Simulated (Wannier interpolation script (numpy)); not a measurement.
# In: spin Hall effect against filling

In (space group I4/mmm, No. 139), with a = 3.251 Å and c = 4.947 Å. The sum runs over 120 × 120 × 120 k-points of a Wannier model, built from a PBE run with spin–orbit coupling in the unnamed code on 6 × 6 × 6 points, with Fermi occupations at 300 K. In σ^z_xy the upper letter is the direction of the spin, the lower ones those of current and field. The unit, (ħ/e) S/cm, gives half the numbers of ħ/2e. Here x lies along a and z along c.

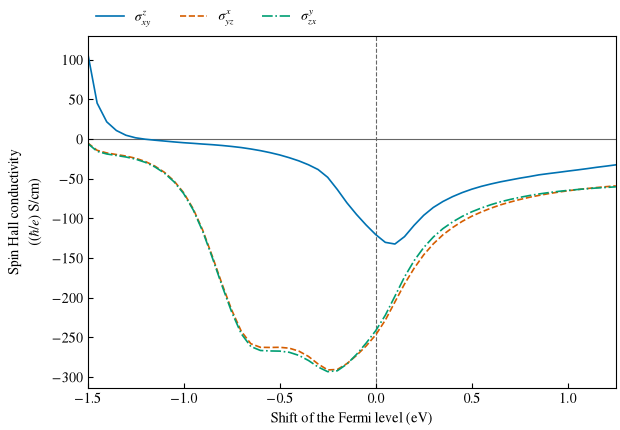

At the Fermi level the component σ^z_xy is −120 (ħ/e) S/cm. A shift by up to 0.1 eV either way takes it anywhere between −132 and −95 (ħ/e) S/cm. σ^z_xy changes sign at about −1.20 eV. Quantum ESPRESSO, with its own potentials, gives −124 (ħ/e) S/cm for the same cell (σ^z_xy). Small kinks in the curve can come from the finite mesh. The other components shown are σ^x_yz = −247 and σ^y_zx = −242 (ħ/e) S/cm at the Fermi level, so the response depends on how spin and current lie to the crystal axes. The horizontal axis shifts the Fermi level through fixed bands, a rough stand-in for doping or alloying. The sum holds the intrinsic contribution only, without scattering.

Values given without a source come from calculations.

The run (Wannier interpolation script, sums over meshes up to 120×120×120, PBE, spin-orbit, In, 1 atom, k-mesh 6×6×6, cutoff 760 eV) took 15 s on 2 threads of Arm Neoverse V2, shared host. The earlier runs whose files it reads are not counted.
